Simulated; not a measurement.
# CaSe (Fm-3m): from the cell to its phonons

How does CaSe (Fm-3m) vibrate, and is this structure a minimum?

Method: DFT PBE, scalar-relativistic, plane waves, PAW.

The database entry behind the starting cell differs from later determinations by our own check (0.1 to 0.3 % short, probably kX units), so it need not match the best structure at ambient conditions.

## Step 1: The structure

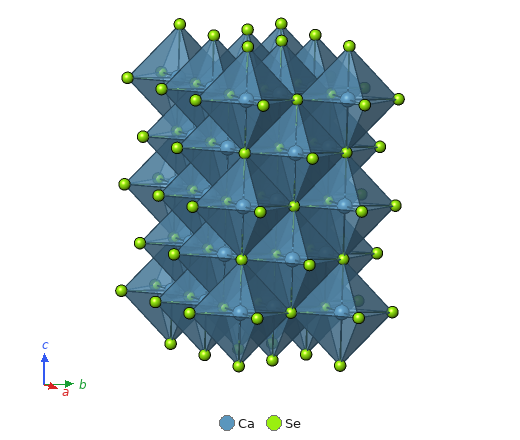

The starting structure, seen slightly off an axis (calcium blue, selenium green). 2×1×2 cells are drawn. This picture shows the conventional cell, with its axes. Some periodic images of atoms are drawn too.

As a file:

```cif
data_structure
_symmetry_space_group_name_H-M 'P 1'
_symmetry_Int_Tables_number 1
_cell_length_a 4.1804
_cell_length_b 4.1804
_cell_length_c 4.1804
_cell_angle_alpha 60.000
_cell_angle_beta 60.000
_cell_angle_gamma 60.000
_cell_volume 51.66
loop_
_atom_site_label
_atom_site_type_symbol
_atom_site_fract_x
_atom_site_fract_y
_atom_site_fract_z
_atom_site_occupancy
Ca1 Ca 0.00000 0.00000 0.00000 1
Se2 Se 0.50000 0.50000 0.50000 1
```

## Step 2: Bringing the structure to rest

Harmonic phonons are second derivatives at a point where the forces vanish, and they are wanted at zero stress, so atoms and cell are relaxed first.

File input.yaml:

```yaml
crystal:
  lattice:
    - [0.0, 2.956, 2.956]
    - [2.956, 0.0, 2.956]
    - [2.956, 2.956, 0.0]
  atoms:
    - { symbol: Ca, position: [0.0, 0.0, 0.0] }
    - { symbol: Se, position: [0.5, 0.5, 0.5] }
kpoints:
  mp_grid: { grid: [8, 8, 8] }
hamiltonian:
  xc: pbe
scf:
  occupations: { method: gaussian, width: 0.02 }
output:
  forces: true
  stress: true
  eigenvalues: true
relax:
  adjacent_minimum: "off"
  f_tol: 0.005
  max_steps: 80
  cell: { stress_tol: 0.05 }
```

Launch:

```sh
> dft run input.yaml --threads 4 --pin off --max-ram 7168MiB --backend cpu --events-out ev --progress --plain --runs-dir out
```

Numbers of over 12 decimals in the logs are rounded to 6 here.

Output:

```text
Engine: dft, aarch64-unknown-linux-gnu
Pseudopotentials: kind: paw
Pseudopotential: Ca, paw, valence charge 10, recommended cutoff 420 eV (normal), Ca.paw
Pseudopotential: Se, paw, valence charge 16, recommended cutoff 420 eV (normal), Se.paw
Functional definition: PBE
  parameter kappa = 0.804
  parameter beta = 0.066725
  exchange = pbe_x(kappa = kappa, mu = beta*pi^2/3)
  correlation = pbe_c(beta = beta)
Crystal: 2 atoms, lattice volume = 51.659 Å³
Basis set: ecut = 420 eV, 965 PW (Γ), exchange–correlation on 60×60×60 points (8 copies of the dense FFT grid, shifted against one another)
Bands: 17, of which v1, the nominal top of the filled ones, is band 13 counted from 1 (12 counted from 0)
Symmetry: 48 space group operations
Space group: Fm-3m (ITA 225), of the structure as read, at distance tolerance 3.7e-5 Å
k-points: 29 of 512
Non-local potential: Ca, projectors of the file, l = 0: 3, l = 1: 2, l = 2: 2
Non-local potential: Se, projectors of the file, l = 0: 2, l = 1: 2, l = 2: 3, l = 3: 1
PAW form: soft (Blöchl's): semilocal exchange-correlation on the pseudo side does not see the compensation charge
PAW one-centre angular grid: Ca, 110 points (default); XC on 64 Gauss nodes
PAW one-centre angular grid: Se, 590 points (default); XC on 64 Gauss nodes
Initial density: superposition of atomic densities (neutral atoms: chi_scale 0, normalization atom), corrected by the library's trained network
Initial wavefunctions: pseudopotential atomic-orbital guess
Functional: x = pbe(κ = 0.804, μ = 0.219515), c = pbe(β = 0.066725)
SCF iter   1: F=—  HF=-7289.998744 eV  |F-HF|=—  |Δ(HF+E_count)|=         —  Δρ=5.42e-4  dr2=1.51e-4  ethr=1.77e-3  ⟨swp⟩=7.5  Hψ=2916  notcnv=0
preconditioner: auto → none  [insulator: Δε(μ)=2.020 eV  Ē_g=8.905 eV  σ=0.020 eV  W_gap=1.00  n_scr=14 (ndim 8)  ℏωp=14.6 eV  f_vac=0.000  D(μ)=0.00/eV (n_scr^D=0)  ε∞_Penn≈3.7]
SCF iter   2: F=—  HF=-7289.998671 eV  |F-HF|=—  |Δ(HF+E_count)|=   7.28e-5  Δρ=3.28e-4  dr2=1.05e-4  ethr=5.82e-7  ⟨swp⟩=2.1  Hψ=1126  notcnv=0
SCF iter   3: F=—  HF=-7289.998685 eV  |F-HF|=—  |Δ(HF+E_count)|=   1.38e-5  Δρ=2.33e-4  dr2=4.03e-5  ethr=4.03e-7  ⟨swp⟩=2.0  Hψ=961  notcnv=0
SCF iter   4: F=—  HF=-7289.998674 eV  |F-HF|=—  |Δ(HF+E_count)|=   1.08e-5  Δρ=5.66e-5  dr2=1.33e-6  ethr=1.55e-7  ⟨swp⟩=2.8  Hψ=800  notcnv=0
iter 5 did not close the SCF: its close was put off for the readings that it lacked (scf_convergence_deferred on its scf_iter line)
SCF iter   5: F=-7289.998675 eV  HF=-7289.998675 eV  |F-HF|=5.31e-8  |Δ(HF+E_count)|=   1.15e-6  Δρ=7.07e-6  dr2=3.36e-8  ethr=5.12e-9  ⟨swp⟩=2.0  Hψ=685  notcnv=0
SCF iter   6: F=-7289.998675 eV  HF=-7289.998675 eV  |F-HF|=9.03e-9  |Δ(HF+E_count)|=   1.35e-8  Δρ=3.03e-6  dr2=9.73e-9  ethr=1.29e-10  ⟨swp⟩=2.0  Hψ=1776  notcnv=0
SCF 1 converged in 6 iterations: F = -7289.998675 eV  dr2 = 9.73e-9
  greatest PAW one-centre occupation: 1.000 electrons in one spin orbital (limit 2), on the Se atom at site 1 (counted from 0), in its partial waves of l = 2
relax step   1: F+E_penalty+E_count = -7289.99867511 eV  Δ(F+E_penalty+E_count) = +0.000e0 eV  max|allowed force component| = 1.430e-30 eV/Å  Δτ_max = 0.0000 Å  P = +1.170 GPa  Ω = 51.659 Å³  (6 SCF iters, dr2 threshold 1.00e-7 eV, accepted)
Crystal: 2 atoms, lattice volume = 53.330 Å³
Basis set: ecut = 420 eV, 1037 PW (Γ), exchange–correlation on 60×60×60 points (8 copies of the dense FFT grid, shifted against one another)
Initial density: handed on by an earlier stage of this run
Initial wavefunctions: those handed on with the density
iter 1 solved again at ethr=1.34e-5 eV; its pass at ethr=3.10e-3 eV (dr2=3.50e-3 eV) is discarded
SCF iter   1: F=—  HF=-7290.003662 eV  |F-HF|=—  |Δ(HF+E_count)|=         —  Δρ=1.73e-3  dr2=3.49e-3  ethr=1.34e-5  ⟨swp⟩=1.2  Hψ=3081  notcnv=0
preconditioner: auto → none  [insulator: Δε(μ)=2.160 eV  Ē_g=8.848 eV  σ=0.020 eV  W_gap=1.00  n_scr=14 (ndim 8)  ℏωp=14.4 eV  f_vac=0.003  D(μ)=0.00/eV (n_scr^D=0)  ε∞_Penn≈3.6]
SCF iter   2: F=—  HF=-7290.002454 eV  |F-HF|=—  |Δ(HF+E_count)|=   1.21e-3  Δρ=7.42e-4  dr2=3.17e-4  ethr=1.34e-5  ⟨swp⟩=2.6  Hψ=834  notcnv=0
SCF iter   3: F=—  HF=-7290.002388 eV  |F-HF|=—  |Δ(HF+E_count)|=   6.60e-5  Δρ=3.22e-4  dr2=4.98e-5  ethr=1.22e-6  ⟨swp⟩=2.0  Hψ=870  notcnv=0
SCF iter   4: F=—  HF=-7290.002399 eV  |F-HF|=—  |Δ(HF+E_count)|=   1.10e-5  Δρ=6.27e-5  dr2=2.75e-6  ethr=1.91e-7  ⟨swp⟩=2.2  Hψ=650  notcnv=0
SCF iter   5: F=-7290.002400 eV  HF=-7290.002400 eV  |F-HF|=6.38e-8  |Δ(HF+E_count)|=   5.30e-7  Δρ=1.39e-5  dr2=5.02e-8  ethr=7.69e-10  ⟨swp⟩=2.9  Hψ=2058  notcnv=0
SCF 2 converged in 5 iterations: F = -7290.002400 eV  dr2 = 5.02e-8
relax step   2: F+E_penalty+E_count = -7290.00239964 eV  Δ(F+E_penalty+E_count) = -3.725e-3 eV  max|allowed force component| = 8.875e-31 eV/Å  Δτ_max = 0.0000 Å  P = -0.401 GPa  Ω = 53.330 Å³  energy of the carried Pulay correction = -6.947e-5 eV  (5 SCF iters, dr2 threshold 2.00e-7 eV, accepted)
Crystal: 2 atoms, lattice volume = 52.893 Å³
iter 1 solved again at ethr=9.31e-7 eV; its pass at ethr=3.10e-3 eV (dr2=2.42e-4 eV) is discarded
SCF iter   1: F=—  HF=-7290.003069 eV  |F-HF|=—  |Δ(HF+E_count)|=         —  Δρ=4.39e-4  dr2=2.26e-4  ethr=9.31e-7  ⟨swp⟩=2.0  Hψ=2934  notcnv=0
preconditioner: auto → none  [insulator: Δε(μ)=2.069 eV  Ē_g=8.802 eV  σ=0.020 eV  W_gap=1.00  n_scr=14 (ndim 8)  ℏωp=14.4 eV  f_vac=0.000  D(μ)=0.00/eV (n_scr^D=0)  ε∞_Penn≈3.7]
SCF iter   2: F=—  HF=-7290.002988 eV  |F-HF|=—  |Δ(HF+E_count)|=   8.11e-5  Δρ=1.90e-4  dr2=1.96e-5  ethr=8.71e-7  ⟨swp⟩=2.0  Hψ=808  notcnv=0
SCF iter   3: F=—  HF=-7290.002986 eV  |F-HF|=—  |Δ(HF+E_count)|=   1.52e-6  Δρ=8.17e-5  dr2=3.03e-6  ethr=7.54e-8  ⟨swp⟩=2.1  Hψ=856  notcnv=0
SCF iter   4: F=-7290.002986 eV  HF=-7290.002986 eV  |F-HF|=4.51e-8  |Δ(HF+E_count)|=   3.61e-7  Δρ=1.44e-5  dr2=1.49e-7  ethr=7.69e-10  ⟨swp⟩=2.9  Hψ=1894  notcnv=0
SCF 3 converged in 4 iterations: F = -7290.002986 eV  dr2 = 1.49e-7
relax step   3: F+E_penalty+E_count = -7290.00298640 eV  Δ(F+E_penalty+E_count) = -5.868e-4 eV  max|allowed force component| = 1.972e-30 eV/Å  Δτ_max = 0.0000 Å  P = -0.014 GPa  Ω = 52.893 Å³  energy of the carried Pulay correction = -5.154e-5 eV  (4 SCF iters, dr2 threshold 2.00e-7 eV, accepted)
Initial wavefunctions: pseudopotential atomic-orbital guess (no wavefunctions were taken with the density)
iter 1 solved again at ethr=4.53e-7 eV; its pass at ethr=3.10e-3 eV (dr2=1.18e-4 eV) is discarded
SCF iter   1: F=—  HF=-7289.999843 eV  |F-HF|=—  |Δ(HF+E_count)|=         —  Δρ=5.75e-4  dr2=5.14e-6  ethr=4.53e-7  ⟨swp⟩=2.3  Hψ=3985  notcnv=0
preconditioner: auto → none  [insulator: Δε(μ)=2.086 eV  Ē_g=8.819 eV  σ=0.020 eV  W_gap=1.00  n_scr=14 (ndim 8)  ℏωp=14.4 eV  f_vac=0.001  D(μ)=0.00/eV (n_scr^D=0)  ε∞_Penn≈3.7]
SCF iter   2: F=—  HF=-7290.002268 eV  |F-HF|=—  |Δ(HF+E_count)|=   2.43e-3  Δρ=2.87e-4  dr2=1.35e-6  ethr=1.98e-8  ⟨swp⟩=2.0  Hψ=620  notcnv=0
SCF iter   3: F=—  HF=-7290.002895 eV  |F-HF|=—  |Δ(HF+E_count)|=   6.27e-4  Δρ=1.24e-4  dr2=1.95e-7  ethr=5.19e-9  ⟨swp⟩=2.4  Hψ=733  notcnv=0
SCF iter   4: F=—  HF=-7290.003035 eV  |F-HF|=—  |Δ(HF+E_count)|=   1.41e-4  Δρ=1.18e-5  dr2=4.52e-9  ethr=7.50e-10  ⟨swp⟩=2.6  Hψ=867  notcnv=0
SCF iter   5: F=—  HF=-7290.003037 eV  |F-HF|=—  |Δ(HF+E_count)|=   1.21e-6  Δρ=1.20e-6  dr2=4.36e-10  ethr=1.74e-11  ⟨swp⟩=2.0  Hψ=867  notcnv=0
SCF iter   6: F=-7290.003037 eV  HF=-7290.003037 eV  |F-HF|=1.91e-11  |Δ(HF+E_count)|=   6.31e-9  Δρ=1.37e-7  dr2=1.27e-11  ethr=1.00e-12  ⟨swp⟩=4.0  Hψ=2259  notcnv=0
SCF 4 converged in 6 iterations: F = -7290.003037 eV  dr2 = 1.27e-11
relax step   4: F+E_penalty+E_count = -7290.00303664 eV  Δ(F+E_penalty+E_count) = -5.024e-5 eV  max|allowed force component| = 1.315e-30 eV/Å  Δτ_max = 0.0000 Å  P = -0.015 GPa  Ω = 52.893 Å³  stress off target by 1.46e-2 GPa  SCF on the basis re-selected at this cell (its energy is not comparable with the rows above)  (6 SCF iters)
basis re-selected at this cell: Δ(F+E_penalty+E_count) = -5.024e-5 eV, ΔP = -0.000 GPa vs the last step (what re-selecting the basis moved, of the pressure what is left beyond the Pulay correction that the steps carried, after the strain that the cell walked since its last selection, with what the two solves' SCF thresholds leave and, on support functions, any second-order correction that the steps lacked; it is no m [...]
SCF converged after 6 iterations
Free energy (F): -7290.003037 eV
Harris-Foulkes:  -7290.003037 eV  (|F-HF|=1.91e-11)
Internal energy: -7290.003037 eV  (E = F + TS)
E sigma→0 (E₀):  -7290.003037 eV
Fermi energy:    7.868066 eV
--- Per-component energies (eV) ---
  E_band       = -517.367874
  E_kinetic    = 398.050074
  E_local      = -3232.189946  (includes V_loc(G=0)·N_el)
  E_nonlocal   = -533.225045
  E_hartree    = 1482.951725
  E_xc         = -243.012487
  E_vxc        = -271.445579  (∫ρ·V_xc dr)
  E_paw        = -2769.062059  (= ΣΔE_a)
  E_vpaw       = 155.539609  (= ΣTr[D̂ρ^β])
  E_aug_tail   = -0.000590  (compensation charges beyond the density's cutoff)
  E_ewald      = -2393.514709
  E_smearing   = -0.000000  (= −TS)
  E_closure    = 0.000000  (closes the sum)
  Σ components = -7290.003037   (vs F -7290.003037, Δ=0.00e0)
--- Forces (eV/Å), atoms counted from 1 ---
  atom   1  Ca    -0.00000000     0.00000000     0.00000000
  atom   2  Se    -0.00000000     0.00000000     0.00000000
  max |Σ_I F_I| component: 1.53e-29 eV/Å
--- Stress (GPa, compression-positive) ---
       -0.014610      -0.000000      -0.000000
       -0.000000      -0.014610      -0.000000
       -0.000000       0.000000      -0.014610
  P = ⅓ Tr σ = -0.0146 GPa (-0.146 kbar)
--- Band table (eV; the first three rows and the last of 29) ---
  k-point 0: bands = [... 9 lower, -4.8962, 6.8262, 6.8262, 6.8262, 10.0559, 10.5437, 10.5437, 10.5437]
  k-point 1: bands = [... 9 lower, -4.8090, 6.0771, 6.5985, 6.5985, 10.4067, 10.7484, 10.7484, 11.0606]
  k-point 2: bands = [... 9 lower, -4.5882, 4.8735, 6.1579, 6.1579, 10.5372, 11.2484, 11.2484, 12.4340]
  k-point 28: bands = [... 9 lower, -4.2628, 4.8977, 4.8977, 5.2041, 11.2098, 11.2098, 12.0139, 12.4772]
--- Relaxed structure (3 steps of the walk, 3 accepted, 1 SCFs on fresh bases) ---
  F+E_penalty+E_count = -7290.00303664 eV   max|allowed force component| = 1.315e-30 eV/Å   (the final SCF, on the basis selected at the relaxed cell)
  cell:  # Å, volume = 52.8934 Å³
    - [0, 2.979366, 2.979366]
    - [2.979366, 0, 2.979366]
    - [2.979366, 2.979366, 0]
  atoms:
    - { symbol: Ca, position: [0, 0, 0] }
    - { symbol: Se, position: [0.500000, 0.500000, 0.500000] }
```

The job ended after 2.3 s (4 threads of Arm Neoverse V1, shared host; peak memory 0.34 GiB; 7.3 s of CPU time).

Step by step:

| step | energy less that of the first step (eV) | largest force component (eV/Å) | pressure (GPa) | volume (Å³) |
| --- | --- | --- | --- | --- |
| 1 | 0.0000 | 0.0000 | 1.17 | 51.66 |
| 2 | -0.0037 | 0.0000 | -0.40 | 53.33 |
| 3 | -0.0043 | 0.0000 | -0.01 | 52.89 |
| 4* | -0.0044 | 0.0000 | -0.01 | 52.89 |

Relaxation steps marked * repeat the geometry before them on a plane-wave basis chosen anew for their cell, so energy and pressure can jump there.

Forces are held to the 48 operations that the run works with; a distortion that breaks them can't arise in this run.

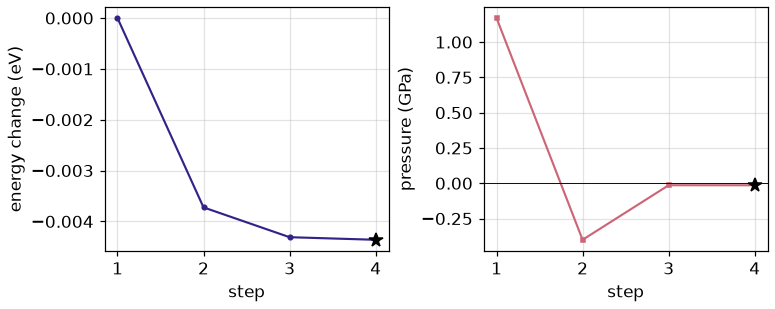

Energy and pressure along the relaxation. Stars mark steps on a basis chosen anew.

| conventional cell, symmetrised | before | after | change |
| --- | --- | --- | --- |
| a (Å) | 5.912 | 5.959 | +0.8 % |
| b (Å) | 5.912 | 5.959 | +0.8 % |
| c (Å) | 5.912 | 5.959 | +0.8 % |
| volume (Å³/atom) | 25.83 | 26.45 | +2.4 % |

The relaxed structure:

```xyz
2
Lattice="0.0000 2.9794 2.9794 2.9794 0.0000 2.9794 2.9794 2.9794 0.0000" Properties=species:S:1:pos:R:3 pbc="T T T"
Ca    0.0000    0.0000    0.0000
Se    2.9794    2.9794    2.9794
```

This step gave:

| Property | Result |
| --- | --- |
| pressure | -0.01461 GPa |
| gap on the k-mesh | 2.084 eV |
| volume per atom | 26.45 Å³ |
| direct gap on mesh | 2.996 eV |

In this step the volume went from 25.83 to 26.45 Å³/atom.

## Step 3: Tight relaxation

Phonons need a cell at rest on their own settings, so the relaxation is repeated with tight tolerances on forces and stress on the k mesh and occupations of the first response run.

input.yaml, the sections that differ from step 2:

```yaml
crystal:
  lattice:
    - [0.0, 2.9793658347, 2.9793658347]
    - [2.9793658347, 0.0, 2.9793658347]
    - [2.9793658347, 2.9793658347, 0.0]
  atoms:
    - { symbol: Ca, position: [0.0, 0.0, 0.0] }
    - { symbol: Se, position: [0.5, 0.5, 0.5] }
scf:
  occupations: { method: fixed }
relax:
  adjacent_minimum: "off"
  f_tol: 0.001
  max_steps: 60
  cell: { stress_tol: 0.01 }
# kpoints, hamiltonian, output: as in step 2
```

Output:

```text
[...]
Crystal: 2 atoms, lattice volume = 52.893 Å³
Basis set: ecut = 420 eV, 1037 PW (Γ), exchange–correlation on 60×60×60 points (8 copies of the dense FFT grid, shifted against one another)
Bands: 17, of which v1, the nominal top of the filled ones, is band 13 counted from 1 (12 counted from 0)
Symmetry: 48 space group operations
[...]
k-points: 29 of 512
[...]
k-point 28: bands = [... 9 lower, -4.2590, 4.9013, 4.9013, 5.2077, 11.2148, 11.2148, 12.0196, 12.4833]
--- Relaxed structure (2 steps of the walk, 2 accepted, 1 SCFs on fresh bases) ---
[...]
cell:  # Å, volume = 52.8721 Å³
    - [0, 2.978966, 2.978966]
    - [2.978966, 0, 2.978966]
    - [2.978966, 2.978966, 0]
  atoms:
    - { symbol: Ca, position: [0, 0, 0] }
    - { symbol: Se, position: [0.5, 0.5, 0.5] }
[key lines of the parts left out:]
SCF converged after 5 iterations
Free energy (F): -7290.003036 eV
Fermi energy:    6.830708 eV
P = ⅓ Tr σ = 0.0047 GPa (0.047 kbar)
```

It took 1.7 s on 4 threads; peak memory 0.34 GiB.

Little changed from the start: no atom moved by 0.005 Å and no cell edge by 0.1 %.

This step gave:

```yaml
pressure: 0.004668 GPa
gap_on_the_k_mesh: 2.083 eV
volume_per_atom: 26.44 Å³
direct_gap_on_mesh: 2.995 eV
```

The forces vanish by symmetry and the pressure is 0.005 GPa, within the tolerances set. The cell now holds 26.44 Å³/atom.

(Continued in part 2 of 3.)

[Logs are printed without paths, hosts, clocks, repeated set-up lines and the standing remarks that a program may print on its own settings, such as how far it seeks lower states.]

[Hosts, paths, dates, database ids (printed as entryN), source tags and the programs' standing remarks are cut or masked in the printed files.]
